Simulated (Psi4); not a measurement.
# A workflow on C3H5N (propanenitrile)

Aim: a geometry optimisation (singlet C3H5N, B97-3c/def2-mTZVP), then the energy (doublet C3H5N+, UB97-3c/def2-mTZVP), then a structure relaxation (doublet C3H5N+, UB97-3c/def2-mTZVP), then a single-point energy (singlet C3H5N, B97-3c/def2-mTZVP) of C3H5N. 

The calculation is run with Psi4 1.11.

**Measured values to compare with.**

From NIST CCCBDB, for the gas: dipole moment 4.02 D.

How close the calculation comes is told below.

**1. The molecule**

C3H5N has 9 atoms, charge 0, and is taken as a singlet. SMILES: `CCC#N`. The coordinates come from a PBE0-D4/def2-TZVP relaxation. The run starts from this shape.

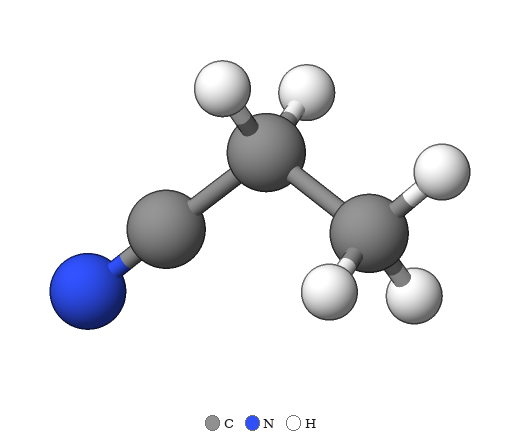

Viewed from a chosen angle; carbon grey, nitrogen blue, hydrogen white.

**2. A structure relaxation at B97-3c/def2-mTZVP (density fitting) (run 1)**

c3h5n.in

```
memory 1.6 GB

molecule system {
  0 1
  C     -0.406530     0.827960    -0.438170
  C     -0.117130    -0.318420     0.526230
  C      0.980750    -1.159530     0.075140
  N      1.850440    -1.812720    -0.296990
  H     -0.677880     0.448780    -1.424000
  H     -1.233850     1.430130    -0.060230
  H      0.466080     1.472300    -0.550620
  H     -0.999220    -0.953050     0.650040
  H      0.137320     0.064530     1.518590
  symmetry c1
}


result = opt("b97-3c")
print_variables()
```

Launch:

```sh
psi4 c3h5n.in c3h5n.out -n 1
```

c3h5n.out:

```text
Psi4 1.11 release

gradient() will perform analytic gradient computation.

   => Loading Basis Set <=

    Name: DEF2-MTZVP
    Role: ORBITAL
    Keyword: BASIS

   => B973C: Empirical Dispersion <=

        s6 =       1.000000
        s8 =       1.500000
        a1 =       0.370000
        a2 =       4.100000
        s9 =       1.000000

         ---------------------------------------------------------
                                   SCF
                              RKS Reference
                        1 Threads,   1525 MiB Core
         ---------------------------------------------------------

  ==> Geometry <==

    Molecular point group: c1
    Full point group: C1

    Geometry (in Angstrom), charge = 0, multiplicity = 1:

       Center              X                  Y                   Z               Mass
    ------------   -----------------  -----------------  -----------------  -----------------
         C           -0.934694245767     1.385742431409    -0.400643408638    12.000000000000
         C           -0.645294245767     0.239362431409     0.563756591362    12.000000000000
         C            0.452585754233    -0.601747568591     0.112666591362    12.000000000000
[... 5 lines of this table left out ...]
         H           -0.390844245767     0.622312431409     1.556116591362     1.007825032230

  Running in c1 symmetry.

  Rotational constants: A =      0.93956  B =      0.15829  C =      0.14263 [cm^-1]
  Rotational constants: A =  28167.41207  B =   4745.44562  C =   4275.96814 [MHz]
  Nuclear repulsion =  103.356379131497576

  Charge       = 0
  Multiplicity = 1
  Electrons    = 30
  Nalpha       = 15
  Nbeta        = 15

  ==> Algorithm <==

  SCF Algorithm Type is DF.
  DIIS enabled.
  MOM disabled.
  Fractional occupation disabled.
  Guess Type is SAD.
  Energy threshold   = 1.00e-08
  Density threshold  = 1.00e-08
  Integral threshold = 1.00e-12

  ==> Primary Basis <==

  Basis Set: DEF2-MTZVP
    Blend: DEF2-MTZVP
    Number of shells: 51
    Number of basis functions: 91
    Number of Cartesian functions: 95
    Spherical Harmonics?: true
    Max angular momentum: 2

  ==> DFT Potential <==

   => LibXC <=

    Version 7.1.2

   => Composite Functional: B973C <=

    Deriv               =              1
    GGA                 =           TRUE
    Meta                =          FALSE

    Exchange Hybrid     =          FALSE
    MP2 Hybrid          =          FALSE

   => Exchange-Correlation Functionals <=

   => LibXC Density Thresholds  <==

    XC_GGA_XC_B97_3C:  1.00E-14

   => Molecular Quadrature <=

    Radial Scheme          =       TREUTLER
    Pruning Scheme         =           NONE
    Nuclear Scheme         =       TREUTLER

    Blocking Scheme        =         OCTREE
    BS radius alpha        =              1
    Pruning alpha          =              1
    Radial Points          =             75
    Spherical Points       =            302
    Total Points           =         193875
    Total Blocks           =           1511
    Max Points             =            256
    Max Functions          =             89
    Weights Tolerance      =       1.00E-15

   => Loading Basis Set <=

    Name: (DEF2-MTZVP AUX)
    Role: JKFIT
    Keyword: DF_BASIS_SCF

  ==> Integral Setup <==

  DFHelper Memory: AOs need 0.027 GiB; user supplied 0.691 GiB.
  SCF_SUBTYPE=INCORE selected. In-core MEM_DF algorithm will be used.
  Using in-core AOs.

  ==> MemDFJK: Density-Fitted J/K Matrices <==

    J tasked:                   Yes
    K tasked:                    No
    wK tasked:                   No
    Memory [MiB]:               707
    Algorithm:                 Core
    Schwarz Cutoff:           1E-12
    Mask sparsity (%):       1.4249
    Fitting Condition:        1E-10

   => Auxiliary Basis Set <=

  Basis Set: (DEF2-MTZVP AUX)
    Blend: DEF2-UNIVERSAL-JKFIT
    Number of shells: 130
    Number of basis functions: 392
    Number of Cartesian functions: 460
    Spherical Harmonics?: true
    Max angular momentum: 4

  Cached 100.0% of DFT collocation blocks in 0.426 [GiB].

  Minimum eigenvalue in the overlap matrix is 2.2722127587E-04.
  Reciprocal condition number of the overlap matrix is 2.7343136665E-05.
    Using symmetric orthogonalization.

  ==> Pre-Iterations <==

  SCF Guess: Superposition of Atomic Densities via on-the-fly atomic UHF (no occupation information).

   -------------------------
    Irrep   Nso     Nmo
   -------------------------
     A         91      91
   -------------------------
    Total      91      91
   -------------------------

  ==> Iterations <==

                           Total Energy        Delta E     RMS |[F,P]|

[... 1 line left out ...]
   @DF-RKS iter   1:  -171.48078440207678   -2.23176e-01   1.10389e-02 ADIIS/DIIS
[... 1 line left out ...]
   @DF-RKS iter   3:  -171.92196443865626   -8.82672e-01   3.85129e-03 ADIIS/DIIS
[... 1 line left out ...]
   @DF-RKS iter   5:  -171.97660954590694   -2.45885e-02   3.81638e-04 ADIIS/DIIS
[... 1 line left out ...]
   @DF-RKS iter   7:  -171.97719874120978   -3.08154e-05   1.91143e-05 DIIS
[... 1 line left out ...]
   @DF-RKS iter   9:  -171.97720038313341   -6.65310e-08   1.37717e-06 DIIS
[... 1 line left out ...]
   @DF-RKS iter  11:  -171.97720039050853   -7.27312e-10   3.79339e-08 DIIS
[... 1 line left out ...]
  Energy and wave function converged.
[... 32 lines left out ...]
  @DF-RKS Final Energy:  -171.97720039051464
[... 4 lines left out ...]
    One-Electron Energy =                -435.1446645928960493
[... 1 line left out ...]
    DFT Exchange-Correlation Energy =     -24.8439903825261368
[... 1 line left out ...]
    VV10 Nonlocal Energy =                  0.0000000000000000
[... 15 lines left out ...]
 Dipole X            :          3.4520659           -4.6427876           -1.1907216
[... 1 line left out ...]
 Dipole Z            :          0.1303918            0.3020685            0.4324602
[... 121 lines left out ...]
	                                 ==> Convergence Check <==
[... 6 lines left out ...]
	   Step    Total Energy     Delta E     Max Force     RMS Force      Max Disp      RMS Disp   ~
[... 82 lines left out ...]
    Weights Tolerance      =       1.00E-15
[... 52 lines left out ...]
   @DF-RKS iter   0:  -171.97752236881786   -1.71978e+02   3.17972e-04
[... 1 line left out ...]
   @DF-RKS iter   2:  -171.97709797538920    2.35564e-04   2.71596e-04 ADIIS/DIIS
[... 1 line left out ...]
   @DF-RKS iter   4:  -171.97737539740197   -6.52332e-06   8.15219e-06 DIIS
[... 1 line left out ...]
   @DF-RKS iter   6:  -171.97737565625749   -1.13129e-08   2.37238e-07 DIIS
[... 1 line left out ...]
   @DF-RKS iter   8:  -171.97737565650857   -9.69180e-12   1.22302e-08 DIIS
[... 1 line left out ...]
  Energy and wave function converged.
[... 12 lines left out ...]
  @DF-RKS Final Energy:  -171.97737565650894
[... 4 lines left out ...]
    One-Electron Energy =                -434.9792884411310752
[... 1 line left out ...]
    DFT Exchange-Correlation Energy =     -24.8437428866778909
[... 1 line left out ...]
    VV10 Nonlocal Energy =                  0.0000000000000000
[... 15 lines left out ...]
 Dipole X            :          3.4591508           -4.6537235           -1.1945727
[... 1 line left out ...]
 Dipole Z            :          0.1328057            0.2988397            0.4316454
[... 90 lines left out ...]
	                                 ==> Convergence Check <==
[... 6 lines left out ...]
	   Step    Total Energy     Delta E     Max Force     RMS Force      Max Disp      RMS Disp
[... 71 lines left out ...]
    Weights Tolerance      =       1.00E-15
[... 21 lines left out ...]
   @DF-RKS iter   0:  -171.97721966297354   -1.71977e+02   4.75498e-05
[... 1 line left out ...]
   @DF-RKS iter   2:  -171.97737432588241    3.98220e-06   3.51756e-05 DIIS
[... 1 line left out ...]
   @DF-RKS iter   4:  -171.97737882490770   -3.15788e-08   7.68029e-07 DIIS
[... 1 line left out ...]
   @DF-RKS iter   6:  -171.97737882732798   -6.82689e-11   3.05010e-08 DIIS
[... 1 line left out ...]
  Energy and wave function converged.
[... 32 lines left out ...]
  @DF-RKS Final Energy:  -171.97737882733151
[... 4 lines left out ...]
    One-Electron Energy =                -434.9766021655844384
[... 1 line left out ...]
    DFT Exchange-Correlation Energy =     -24.8435259773387287
[... 1 line left out ...]
    VV10 Nonlocal Energy =                  0.0000000000000000
[... 15 lines left out ...]
 Dipole X            :          3.4605859           -4.6555647           -1.1949787
[... 1 line left out ...]
 Dipole Z            :          0.1326569            0.2989787            0.4316356
[... 25 lines left out ...]
  Nuclear repulsion =  103.274624782410910

   => Molecular Quadrature <=

    Radial Scheme          =       TREUTLER
    Pruning Scheme         =           NONE
    Nuclear Scheme         =       TREUTLER

    Blocking Scheme        =         OCTREE
    BS radius alpha        =              1
    Pruning alpha          =              1
    Radial Points          =             75
    Spherical Points       =            302
    Total Points           =         193874
    Total Blocks           =           1520
    Max Points             =            256
    Max Functions          =             89
    Weights Tolerance      =       1.00E-15

  -Total Gradient:
     Atom            X                  Y                   Z
    ------   -----------------  -----------------  -----------------
       1        0.000052004752    -0.000149595825     0.000106933061
       2       -0.000240862605     0.000251675778     0.000025492123
       3        0.000072503785    -0.000017625195    -0.000087155973
[... 5 lines of this table left out ...]
       9        0.000019093413    -0.000042285066    -0.000027329174

	total time  =          3 seconds =       0.05 minutes

    			-----------------------------------------

    			 OPTKING 3.0: for geometry optimizations

    			        with contributions from

    			-----------------------------------------

	                            ===> Fragment 1 <==

	 Z (Atomic Numbers)          Masses                          Geom
	       6.000000            12.000000         -1.76955694  2.62383506 -0.75871707
	       6.000000            12.000000         -1.21688070  0.45286181  1.06179700
	       6.000000            12.000000          0.85114362 -1.13599861  0.21705161
[... 5 lines of this table left out ...]
	       1.000000             1.007825         -0.74793267  1.17953559  2.93199053

	 - Coordinate -           - BOHR/RAD -       - ANG/DEG -
	 R(1,2)           =         2.886667           1.527558
	 R(1,5)           =         2.053317           1.086569
	 R(1,6)           =         2.054577           1.087235
[... 27 lines of this table left out ...]
	 D(7,1,2,9)       =         1.065567          61.052486

	        --- Internal Coordinate Step in ANG or DEG, aJ/ANG or AJ/DEG ---
	-------------------------------------------------------------------------------
	           Coordinate      Previous         Force          Change          New
	           ----------      --------        ------          ------        ------
	               R(1,2)       1.52756        0.00119        0.00031       1.52787
	               R(1,5)       1.08657        0.00009        0.00002       1.08659
	               R(1,6)       1.08724        0.00013        0.00003       1.08726
[... 27 lines of this table left out ...]
	           D(7,1,2,9)      61.05249        0.00000        0.00842      61.06090
	-------------------------------------------------------------------------------

	                                 ==> Convergence Check <==

	Measures of convergence in internal coordinates in au.

	Criteria marked as inactive (o), active & met (*), and active & unmet ( ).

	----------------------------------------------------------------------------------------------
	   Step    Total Energy     Delta E     Max Force     RMS Force      Max Disp      RMS Disp
	----------------------------------------------------------------------------------------------
	  Convergence Criteria     1.00e-06 *    3.00e-04 *             o    1.20e-03 *             o
	----------------------------------------------------------------------------------------------
	     3    -171.97737883   -3.17e-06      1.60e-04 *    4.82e-05 o    5.80e-04 *    2.92e-04 o  ~
	----------------------------------------------------------------------------------------------

Next Geometry in Ang
	Fragment 1 (Ang)

	    C  -0.9363768832   1.3885499692  -0.4016220838
	    C  -0.6436998203   0.2394437142   0.5618447775
	    C   0.4503733529  -0.6013049906   0.1150494235
[... 5 lines of this table left out ...]
	    H  -0.3958326446   0.6243832404   1.5514945464

    Final optimized geometry and variables:
    Molecular point group: c1
    Full point group: C1

    Geometry (in Angstrom), charge = 0, multiplicity = 1:

    C           -0.936409207631     1.388473719772    -0.401495782164
    C           -0.643945535397     0.239644151903     0.561878774926
    C            0.450405804889    -0.601144578320     0.114858764851
[... 5 lines of this table left out ...]
    H           -0.395788921497     0.624183352712     1.551542570637

  Variable Map:
  ----------------------------------------------------------------------------
  "B973C DISPERSION CORRECTION ENERGY" =>      -0.012590595912
  "CURRENT ENERGY"                     =>    -171.977378827332
  "CURRENT REFERENCE ENERGY"           =>    -171.977378827332
  "DD SOLVATION ENERGY"                =>       0.000000000000
  "DFT FUNCTIONAL TOTAL ENERGY"        =>    -171.939779709120
  "DFT TOTAL ENERGY"                   =>    -171.977378827332
  "DFT VV10 ENERGY"                    =>       0.000000000000
  "DFT XC ENERGY"                      =>     -24.843525977339
  "DISPERSION CORRECTION ENERGY"       =>      -0.012590595912
  "GRID ELECTRONS ALPHA"               =>      14.999978260357
  "GRID ELECTRONS BETA"                =>      14.999978260357
  "GRID ELECTRONS TOTAL"               =>      29.999956520713
  "NUCLEAR REPULSION ENERGY"           =>     103.274624782411
  "ONE-ELECTRON ENERGY"                =>    -434.976602165584
  "OPTIMIZATION ITERATIONS"            =>       3.000000000000
  "PCM POLARIZATION ENERGY"            =>       0.000000000000
  "PE ENERGY"                          =>       0.000000000000
  "SCF ITERATION ENERGY"               =>    -171.977378827332
  "SCF ITERATIONS"                     =>       7.000000000000
  "SCF TOTAL ENERGY"                   =>    -171.977378827332
  "TWO-ELECTRON ENERGY"                =>     184.605723651392
  "XC GRID RADIAL POINTS"              =>      75.000000000000
  "XC GRID SPHERICAL POINTS"           =>     302.000000000000
  "XC GRID TOTAL POINTS"               =>  193874.000000000000

  Array Variable Map:
  ----------------------------------------------------------------------------
  "-D GRADIENT"                        =>      -0.000148235045 ... 0.004930583339 9 by 3
  "B973C DISPERSION CORRECTION GRADIENT" =>      -0.000223039644 ... 0.000297410592 9 by 3
  "CURRENT DIPOLE"                     =>      -1.194978737930 ... 0.431635552146 1 by 3
  "CURRENT GRADIENT"                   =>       0.000052004752 ... -0.000027329174 9 by 3
  "DFT TOTAL GRADIENT"                 =>       0.000052004752 ... -0.000027329174 9 by 3
  "DISPERSION CORRECTION GRADIENT"     =>      -0.000223039644 ... 0.000297410592 9 by 3
  "SCF DIPOLE"                         =>      -1.194978737930 ... 0.431635552146 1 by 3
  "SCF TOTAL ENERGIES"                 =>    -171.977219662974 ... -171.977378827332 1 by 8
  "SCF TOTAL GRADIENT"                 =>       0.000052004752 ... -0.000027329174 9 by 3

    Psi4 run time: 0:00:37.70

[set-up sections that repeat, and orbital energies of the middle runs, are left out above]
```

On the terminal:

```text
Optimizer: Optimization complete!
```

It took 40 s on 1 thread of Intel Xeon Platinum 8259CL at 2.50GHz (Skylake/Cascade Lake), shared host; peak memory 0.72 GiB.

Step by step:

```
step  energy from the first frame kept (eV)  largest force (eV/Å)
   0                                 0.0000                0.9834
   1                                -0.0048                0.1173
   2                                -0.0049                0.0180
```

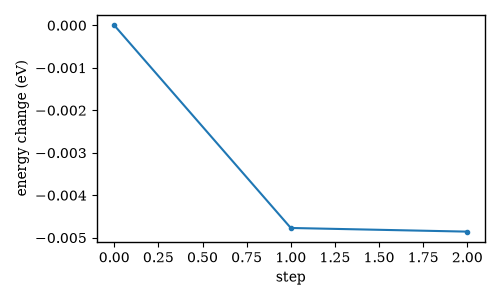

Energy along the run.

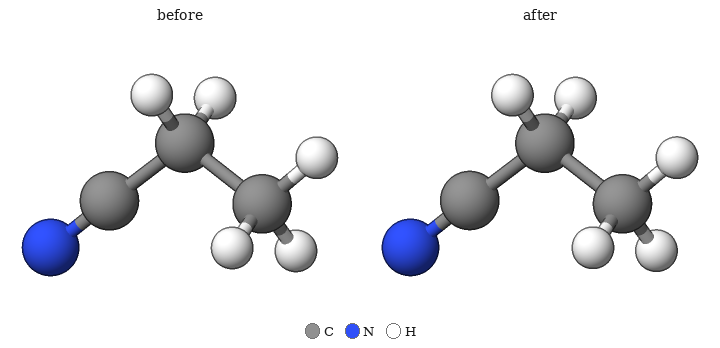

Before and after, at one scale.

After the run. Bond lengths: C1–C2 1.528 Å, C2–C3 1.451 Å, C3–N4 1.157 Å, C1–H5 1.087 Å, C1–H6 1.087 Å, C1–H7 1.087 Å, C2–H8 1.090 Å, C2–H9 1.090 Å. Some angles: C1–C2–C3 112.7°, C2–C3–N4 178.9°, C1–C2–H8 110.5°, C1–C2–H9 110.5°, C3–C2–H8 108.2°, C3–C2–H9 108.2°, C2–C1–H5 111.0°, C2–C1–H6 109.8°, C2–C1–H7 111.0°, H8–C2–H9 106.4°.

**3. The doublet cation: the energy at UB97-3c/def2-mTZVP (density fitting) (run 2)**

c3h5n.dat

```
memory 1600 MB

molecule molecule1 {
  1 2
  C     -0.77147124     1.56977848    -0.82963134
  C     -0.21879438    -0.60119369     0.99088167
  C      1.84922929    -2.19005463     0.14613630
  N      3.50280012    -3.43394984    -0.55991073
  H     -1.28625343     0.86181527    -2.68702236
  H     -2.33046317     2.70033359    -0.11361978
  H      0.86682115     2.78915828    -1.04228600
  H     -1.88663264    -1.78756375     1.22843536
  H      0.25015250     0.12547970     2.86107559
  units bohr
}

set reference uks

e_tot, wfn = energy("b97-3c", return_wfn=True)
```

Launch:

```sh
psi4 -n 1 c3h5n.dat c3h5n.out
```

c3h5n.out, cut to the lines that bear on the results:

```text
[...]
  Running in c1 symmetry.
[...]
  Nuclear repulsion =  103.274631852451634
[...]
  Multiplicity = 2
[...]
  Nalpha       = 15
  Nbeta        = 14
[...]
    Number of basis functions: 91
[...]
   @DF-UKS iter   1:  -171.21249260201984    4.18167e-02   9.27227e-03 ADIIS/DIIS
[...]
   @DF-UKS iter  13:  -171.55610978179831   -8.59072e-09   5.74579e-07 DIIS
[...]
   @S^2 Observed:                7.528224356E-01
[...]
  @DF-UKS Final Energy:  -171.55610978179831
   => Energetics <=
    Nuclear Repulsion Energy =            103.2746318524516340
    One-Electron Energy =                -427.0648752843909506
    Two-Electron Energy =                 176.7753469818649137
    DFT Exchange-Correlation Energy =     -24.5036142101320351
    Empirical Dispersion Energy =          -0.0375991215918730
    VV10 Nonlocal Energy =                  0.0000000000000000
    Total Energy =                       -171.5561097817983125
  UHF NO Occupations:
  HONO-2 :   13  A 1.9997089
  HONO-1 :   14  A 1.9992698
[...]
```

Run time: 24 s. Hardware: 1 thread of Intel Xeon Platinum 8259CL at 2.50GHz (Skylake/Cascade Lake), shared host; peak memory 0.68 GiB.

[end of part 1 of 2]
